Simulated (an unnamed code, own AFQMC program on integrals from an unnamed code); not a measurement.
# YCH₃Cl (doublet): quantum Monte Carlo beside coupled cluster as a fragment species, def2-TZVP

How near does AFQMC come to the top of the ladder for YCH₃Cl (doublet)?

Method: def2-TZVP, frozen cores; program: unnamed code, Gaussian basis, and an in-house AFQMC program on its integrals; all values are calculated.

To be run: PBE (unrestricted); CCSD(T) on UHF; r2SCAN (unrestricted); PBE0 (unrestricted); B3LYP (unrestricted); wB97M-V (unrestricted); B2PLYP (unrestricted); Phaseless AFQMC, CISD trial on UHF.

8 further runs of the same task are left out: 1 that didn't finish, 7 set aside as unsound or not needed.

### 1 What is computed

The geometry is a PBE0/def2-SVP stationary point (not a proven minimum). No spin-orbit coupling is included. Elements past krypton take def2 core potentials.

6 atoms, charge 0, spin multiplicity 2.

Atoms are counted from 1 here; the program's logs count them from 0.

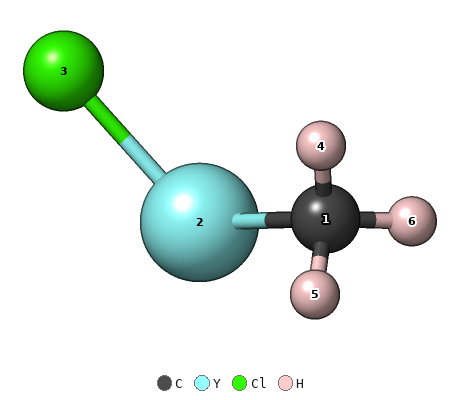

The structure; carbon dark grey, yttrium light teal, chlorine green, hydrogen pink; atoms are numbered from 1 in the order of the file.

Coordinates:

```xyz
6

C    -0.0991    1.0912   -0.1187
Y     0.1810   -1.0904   -0.7578
Cl   -1.5416   -2.6721   -0.0815
H    -1.0296    1.3297    0.4255
H     0.7451    1.3988    0.5321
H    -0.0691    1.7465   -1.0135
```

### 2 PBE (unrestricted)

in.yaml reads:

```yaml
crystal:
  periodic: [false, false, false]
  atoms:
    - {symbol: C, position_ang: [-0.099091, 1.091176, -0.118713]}
    - {symbol: Y, position_ang: [0.181039, -1.090440, -0.757770]}
    - {symbol: Cl, position_ang: [-1.541592, -2.672050, -0.081461]}
    - {symbol: H, position_ang: [-1.029632, 1.329659, 0.425519]}
    - {symbol: H, position_ang: [0.745083, 1.398790, 0.532095]}
    - {symbol: H, position_ang: [-0.069137, 1.746495, -1.013520]}
basis:
  gaussian: {orbitals: def2-TZVP}
magnetization: {spin_polarized: true, initial_magnetization: 1}
hamiltonian: {xc: {name: PBE}}
output: {orbitals: {seedname: orbitals}}
```

Command:

```sh
dft run in.yaml --threads 1 --pin off --events-out ev --progress --plain --max-ram 5632MiB --backend cpu
```

Standard output:

```text
Functional definition: PBE
  name "PBE"
  cite "Perdew, Burke & Ernzerhof, Phys. Rev. Lett. 77, 3865 (1996) doi:10.1103/PhysRevLett.77.3865"
  parent pbe
  parameter kappa = 0.804
  parameter beta = 0.06672455060314922
  exchange = pbe_x(kappa = kappa, mu = beta*pi^2/3)
  correlation = pbe_c(beta = beta)
904 factors; their error is unknown
mean field evaluation 1: about -14633.9452 eV, gradient 5.1e1 eV
mean field evaluation 2: about -14553.9012 eV, gradient 1.0e2 eV
mean field evaluation 4: about -14645.6223 eV, gradient 1.4e1 eV
mean field evaluation 8: about -14646.8590 eV, gradient 1.7e-1 eV
mean field evaluation 16: about -14646.8463 eV, gradient 2.0e-3 eV
mean field evaluation 32: about -14646.0798 eV, gradient 1.5e0 eV
mean field -14646.84632155 eV, -538.2616743278 hartree, gradient 7.9e-6 eV, S^2 0.750809; 4 other end points of the search recorded, 0 dependent functions left out
reference -14646.84637911 eV, -538.2616764432 hartree; 19, 18 occupied and 107, 108 virtual orbitals, 904 factors
Total energy: -14646.84637911 eV, -538.2616764432 hartree
```

Wall time 6 s (1 thread of AMD EPYC 7R13 (Zen 3), shared host); peak memory 3.3 GiB.

From the report: ⟨S²⟩ of the determinant 0.751 (pure doublet: 0.75).

### 3 CCSD(T) on UHF

in.yaml: that of step 2 with these lines changed.

```diff
@@ -12,3 +12,2 @@
 magnetization: {spin_polarized: true, initial_magnetization: 1}
-hamiltonian: {xc: {name: PBE}}
-output: {orbitals: {seedname: orbitals}}
+correlation: {method: ccsd_t, electrons: outside_noble_gas, hamiltonian_folder: ham}
```

Command:

```sh
dft run in.yaml --threads 1 --pin off --events-out ev --progress --plain --max-ram 16896MiB --backend cuda --devices 0, --max-vram 18GiB
```

Standard output, cut to the lines that bear on the results:

```text
Functional definition: HF
  name "HF"
  cite "Fock, Z. Phys. 61, 126 (1930) doi:10.1007/BF01340294"
  parent pbe
[...]
915 factors; integrals over basis functions are off by at most 1.0e-3 eV
[...]
mean field -14615.05116203 eV, -537.0932237672 hartree, gradient 2.6e-6 eV, S^2 0.751318; 9 other end points of the search recorded, 0 dependent functions left out
determinant -14615.05116203 eV, -537.0932237672 hartree, with singles and doubles -14627.12849397 eV, -537.5370575297 hartree
determinant -14613.97930667 eV, -537.0538338092 hartree, with singles and doubles -14626.05736085 eV, -537.4976941134 hartree
determinant -14613.93058402 eV, -537.0520432847 hartree, with singles and doubles -14626.01209612 eV, -537.4960306652 hartree
determinant -14613.05308486 eV, -537.0197957856 hartree, with singles and doubles -14625.23152859 eV, -537.4673453376 hartree
10 core orbitals not correlated: weight in the atoms' cores, before any rotation towards them, 0.983 or more for the frozen orbitals, at most 0.015 for the correlated occupied ones
reference -14615.05116203 eV, -537.0932237672 hartree; 9, 8 occupied and 107, 108 virtual orbitals, 915 factors
second order -11.07734568 eV of doubles, -0.00000000 eV of singles
cycle   1  -11.98951307 eV  change   -5.1e-1 eV  update   2.7e-2
[...]
cycle  12  -12.02103865 eV  change    4.8e-6 eV  update   1.0e-5
perturbative correction -0.48034325 eV, -0.0176522889 hartree
Total energy: -14627.55254393 eV, -537.5526410782 hartree
```

It took 10 s on 1 × NVIDIA H100 80GB HBM3 with 1 thread of AMD EPYC 7R13 (Zen 3), shared host; peak host memory 3.3 GiB.

From the report: ⟨S²⟩ of the determinant 0.751 (pure doublet: 0.75); correlation -12.5014 eV; T1 0.016; largest double amplitude 0.04.

This run also writes the integrals to the folder ham.

### 4 r2SCAN (unrestricted)

in.yaml: that of step 3 with these lines changed.

```diff
@@ -12,2 +12,2 @@
 magnetization: {spin_polarized: true, initial_magnetization: 1}
-correlation: {method: ccsd_t, electrons: outside_noble_gas, hamiltonian_folder: ham}
+hamiltonian: {xc: {name: r2SCAN}}
```

Command:

```sh
dft run in.yaml --threads 1 --pin off --events-out ev --progress --plain --max-ram 5632MiB --backend cpu
```

Standard output, cut to the lines that bear on the results:

```text
Functional definition: r2SCAN
  name "r2SCAN"
  cite "Furness, Kaplan, Ning, Perdew & Sun, J. Phys. Chem. Lett. 11, 8208 (2020) doi:10.1021/acs.jpclett.0c02405"
  cite "Furness, Kaplan, Ning, Perdew & Sun, J. Phys. Chem. Lett. 11, 9248 (2020) doi:10.1021/acs.jpclett.0c03077"
  parent r2scan
[...]
904 factors; their error is unknown
[...]
mean field -14652.40560248 eV, -538.4659741340 hartree, gradient 4.0e-5 eV, S^2 0.751464; 4 other end points of the search recorded, 0 dependent functions left out
reference -14652.40563096 eV, -538.4659751804 hartree; 19, 18 occupied and 107, 108 virtual orbitals, 904 factors
Total energy: -14652.40563096 eV, -538.4659751804 hartree
```

Run time: 13 s. Hardware: 1 thread of AMD EPYC 7R13 (Zen 3), shared host; peak memory 3.3 GiB.

From the report: ⟨S²⟩ of the determinant 0.751 (pure doublet: 0.75).

### 5 PBE0 (unrestricted)

in.yaml: that of step 4 with these lines changed.

```diff
@@ -12,2 +12,3 @@
 magnetization: {spin_polarized: true, initial_magnetization: 1}
-hamiltonian: {xc: {name: r2SCAN}}
+hamiltonian: {xc: {name: PBE0}}
+output: {orbitals: {seedname: orbitals}}
```

Launched as before.

Standard output:

```text
Functional definition: PBE0
  name "PBE0"
  cite "Adamo & Barone, J. Chem. Phys. 110, 6158 (1999) doi:10.1063/1.478522"
  cite "Perdew, Burke & Ernzerhof, Phys. Rev. Lett. 77, 3865 (1996) doi:10.1103/PhysRevLett.77.3865"
  parent pbe
  parameter a = 0.25
  parameter kappa = 0.804
  parameter beta = 0.06672455060314922
  exchange = (1 - a)*pbe_x(kappa = kappa, mu = beta*pi^2/3) + a*exact_x
  correlation = pbe_c(beta = beta)
962 factors; their error is unknown
mean field evaluation 1: about -14638.6872 eV, gradient 4.2e1 eV
mean field evaluation 2: about -14611.3062 eV, gradient 6.8e1 eV
mean field evaluation 4: about -14647.5213 eV, gradient 4.4e0 eV
mean field evaluation 8: about -14647.6225 eV, gradient 1.6e-1 eV
mean field evaluation 16: about -14647.6752 eV, gradient 1.5e-3 eV
mean field -14647.67518338 eV, -538.2921344382 hartree, gradient 3.6e-5 eV, S^2 0.750879; 4 other end points of the search recorded, 0 dependent functions left out
reference -14647.67522626 eV, -538.2921360142 hartree; 19, 18 occupied and 107, 108 virtual orbitals, 962 factors
Total energy: -14647.67522626 eV, -538.2921360142 hartree
```

Run time: 7 s. Hardware: 1 thread of AMD EPYC 7R13 (Zen 3), shared host; peak memory 3.3 GiB.

From the report: ⟨S²⟩ of the determinant 0.751 (pure doublet: 0.75).

### 6 B3LYP (unrestricted)

in.yaml: that of step 5 with these lines changed.

```diff
@@ -12,3 +12,2 @@
 magnetization: {spin_polarized: true, initial_magnetization: 1}
-hamiltonian: {xc: {name: PBE0}}
-output: {orbitals: {seedname: orbitals}}
+hamiltonian: {xc: {name: B3LYP}}
```

Same command.

Standard output, cut to the lines that bear on the results:

```text
Functional definition: B3LYP
  name "B3LYP"
  cite "Stephens, Devlin, Chabalowski & Frisch, J. Phys. Chem. 98, 11623 (1994) doi:10.1021/j100096a001"
  cite "Becke, Phys. Rev. A 38, 3098 (1988) doi:10.1103/PhysRevA.38.3098"
  cite "Lee, Yang & Parr, Phys. Rev. B 37, 785 (1988) doi:10.1103/PhysRevB.37.785"
  cite "Vosko, Wilk & Nusair, Can. J. Phys. 58, 1200 (1980) doi:10.1139/p80-159"
[...]
942 factors; their error is unknown
[...]
mean field -14654.44917969 eV, -538.5410742113 hartree, gradient 1.5e-5 eV, S^2 0.750537; 2 other end points of the search recorded, 0 dependent functions left out
reference -14654.44944294 eV, -538.5410838853 hartree; 19, 18 occupied and 107, 108 virtual orbitals, 942 factors
Total energy: -14654.44944294 eV, -538.5410838853 hartree
```

Wall time 6.5 s (1 thread of AMD EPYC 7R13 (Zen 3), shared host); peak memory 3.3 GiB.

From the report: ⟨S²⟩ of the determinant 0.751 (pure doublet: 0.75).

### 7 wB97M-V (unrestricted)

in.yaml: that of step 6 with these lines changed.

```diff
@@ -12,2 +12,3 @@
 magnetization: {spin_polarized: true, initial_magnetization: 1}
-hamiltonian: {xc: {name: B3LYP}}
+hamiltonian: {xc: {name: wB97M-V}}
+output: {orbitals: {seedname: orbitals}}
```

Same command.

Standard output, cut to the lines that bear on the results:

```text
Functional definition: wB97M-V
  name "wB97M-V"
  cite "Mardirossian & Head-Gordon, J. Chem. Phys. 144, 214110 (2016) doi:10.1063/1.4952647"
  cite "Becke, J. Chem. Phys. 107, 8554 (1997) doi:10.1063/1.475007"
  cite "Vydrov & Van Voorhis, J. Chem. Phys. 133, 244103 (2010) doi:10.1063/1.3521275"
  # Of w^i u^j: cxij and so on, Table III.
[...]
  gx(w, u) = 1 - cx + cx01*u + cx10*w
  gss(w, u) = css00 + css04*u^4 + css10*w + css20*w^2 + css43*w^4*u^3
  gos(w, u) = cos00 + cos10*w + (cos20 + cos21*u)*w^2 + (cos60 + cos61*u)*w^6
[...]
      + integral(e_c_pw_mod_opposite_spin*gos(b97_w_opposite, b97_u_opposite)) + vv10(b, c)
924 factors; their error is unknown
237 factors; integrals over basis functions are off by at most 3.0e-5 eV
[...]
mean field -14649.95655980 eV, -538.3759734754 hartree, gradient 3.1e-5 eV, S^2 0.750760; 6 other end points of the search recorded, 0 dependent functions left out
reference -14649.95662018 eV, -538.3759756942 hartree; 19, 18 occupied and 107, 108 virtual orbitals, 924 factors
Total energy: -14649.95662018 eV, -538.3759756942 hartree
```

It took 30 s on 1 thread of AMD EPYC 7R13 (Zen 3), shared host; peak memory 3.3 GiB.

From the report: ⟨S²⟩ of the determinant 0.751 (pure doublet: 0.75).

### 8 B2PLYP (unrestricted)

in.yaml: that of step 7 with these lines changed.

```diff
@@ -12,3 +12,3 @@
 magnetization: {spin_polarized: true, initial_magnetization: 1}
-hamiltonian: {xc: {name: wB97M-V}}
-output: {orbitals: {seedname: orbitals}}
+hamiltonian: {xc: {name: B2PLYP}}
+correlation: {electrons: outside_noble_gas}
```

Launched as before.

Standard output, cut to the lines that bear on the results:

```text
Functional definition: B2PLYP
  name "B2PLYP"
  cite "Grimme, J. Chem. Phys. 124, 034108 (2006) doi:10.1063/1.2148954"
  cite "Becke, Phys. Rev. A 38, 3098 (1988) doi:10.1103/PhysRevA.38.3098"
  cite "Lee, Yang & Parr, Phys. Rev. B 37, 785 (1988) doi:10.1103/PhysRevB.37.785"
[...]
915 factors; integrals over basis functions are off by at most 1.0e-3 eV
[...]
mean field -14641.23144099 eV, -538.0553312732 hartree, gradient 9.0e-6 eV, S^2 0.750843; 2 other end points of the search recorded, 0 dependent functions left out
10 core orbitals not correlated: weight in the atoms' cores, before any rotation towards them, 0.989 or more for the frozen orbitals, at most 0.010 for the correlated occupied ones
reference -14641.23160590 eV, -538.0553373337 hartree; 9, 8 occupied and 107, 108 virtual orbitals, 915 factors
second order -13.66366285 eV of doubles, -0.00000000 eV of singles
Total energy: -14644.92079487 eV, -538.1909125278 hartree
```

Wall time 9.5 s (1 thread of AMD EPYC 7R13 (Zen 3), shared host); peak memory 3.3 GiB.

From the report: ⟨S²⟩ of the determinant 0.751 (pure doublet: 0.75).

### 9 Phaseless AFQMC, CISD trial on UHF

It reads the integrals that the CCSD(T) run on this determinant wrote.

Command:

```sh
afqmc ham --method phaseless --trial cisd --walkers 1000 --populations 20 --least-time 60 --time-step 0.005 --steps-per-block 50 --equilibration-blocks 40 --max-blocks 4000 --target-error 0.00024 --factor-cut 1e-05 --start spin_pure --seed 8275 --release-times 0.24,0.51,0.99,1.5 --release-step 0.03 --release-every 4 --taylor-order 6
```

Standard output:

```text
orbitals 116  electrons 9 8  factors 887 of 915
reference energy -537.09322377 Eh
CCSD correlation -0.44176514 Eh in 15 cycles, weight of the determinant in the CISD state 0.8354
energy of the start -537.534966 Eh
 block  time / (1/Eh)  mean weight  energy / Eh
     1     0.250  1.0002  -537.525291
     2     0.500  1.0001  -537.532189
     3     0.750  0.9994  -537.537996
     4     1.000  1.0004  -537.541351
     5     1.250  0.9989  -537.545677
     6     1.500  0.9992  -537.548733
     7     1.750  0.9997  -537.549805
     8     2.000  1.0000  -537.552901
     9     2.250  0.9999  -537.551063
    10     2.500  0.9996  -537.551834
    13     3.250  1.0003  -537.552552
    17     4.250  0.9996  -537.555455
    21     5.250  0.9998  -537.553534
    25     6.250  0.9992  -537.550465
    29     7.250  0.9996  -537.554797
    33     8.250  1.0001  -537.552619
    37     9.250  0.9999  -537.555887
    41    10.250  0.9997  -537.551892
    45    11.250  1.0002  -537.557757
    49    12.250  1.0001  -537.551508
    53    13.250  1.0000  -537.554456
    57    14.250  0.9994  -537.556662
    61    15.250  1.0005  -537.550869
    65    16.250  1.0007  -537.553010
    69    17.250  1.0008  -537.552877
    73    18.250  1.0002  -537.555621
    77    19.250  0.9993  -537.552898
    81    20.250  1.0006  -537.554674
    85    21.250  0.9995  -537.553302
    89    22.250  0.9993  -537.552198
    93    23.250  1.0005  -537.555244
    97    24.250  0.9999  -537.552283
   101    25.250  1.0011  -537.554914
   105    26.250  1.0001  -537.551826
   109    27.250  1.0006  -537.551041
   113    28.250  0.9998  -537.553926
   117    29.250  1.0001  -537.554290
   121    30.250  0.9997  -537.553440
   125    31.250  1.0004  -537.555432
   129    32.250  1.0001  -537.554438
   133    33.250  0.9992  -537.553372
   137    34.250  1.0002  -537.553265
   141    35.250  0.9991  -537.555252
   145    36.250  1.0005  -537.552759
   149    37.250  1.0007  -537.557579
   153    38.250  1.0004  -537.551312
   157    39.250  1.0000  -537.555378
   161    40.250  1.0010  -537.559765
   165    41.250  0.9994  -537.554260
   169    42.250  0.9997  -537.552733
   173    43.250  1.0000  -537.552688
   177    44.250  0.9999  -537.552746
error from the spread of 20 populations
released: time / (1/Eh)  energy / Eh  error  mean overlap
  0.24  -537.554369  0.000299  0.9897
  0.51  -537.554927  0.000312  0.9787
  0.99  -537.555125  0.000267  0.9641
  1.50  -537.555417  0.000393  0.9451
energy -537.553822 +/- 0.000311 Eh
```

Energy -14627.5847 ± 0.0085 eV. Caveats: constraint bias not in the error.

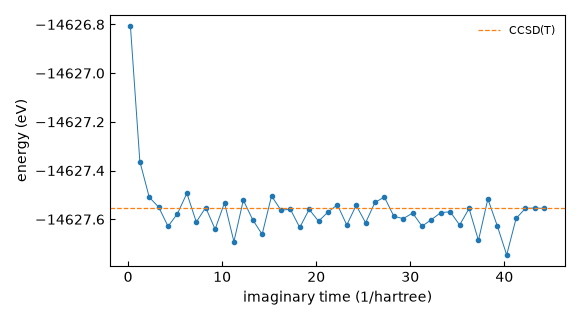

Block energies along the walk.

### 10 All levels side by side

On the UHF determinant, counted from CCSD(T) (a yardstick, not exact):

```csv
level,energy (eV),from CCSD(T) (kcal/mol),statistical error (kcal/mol)
HF,-14615.0512,+288.29,
MP2,-14626.1285,+32.84,
CCSD,-14627.0722,+11.08,
CCSD(T),-14627.5525,0.00,
"Phaseless AFQMC, CISD trial, step 0.005, 1000 walkers",-14627.5847,-0.74,0.19
```

The functionals' totals stand on their own zeros and serve differences with other points: PBE -14646.846 eV; r2SCAN -14652.406 eV; PBE0 -14647.675 eV; B3LYP -14654.449 eV; wB97M-V -14649.957 eV; B2PLYP -14644.921 eV.

### 11 Summary of results

| quantity | value |
| --- | --- |
| Phaseless AFQMC, CISD trial on UHF from CCSD(T) | -0.74 ± 0.19 kcal/mol |

What this shows: On UHF the phaseless walk with the CISD trial lies -0.74 kcal/mol from CCSD(T), 4 times its error bar. Error bars are statistical and leave out the constraint, the time step and what remains of the start. Y carries a core potential, and spin-orbit coupling is left out.
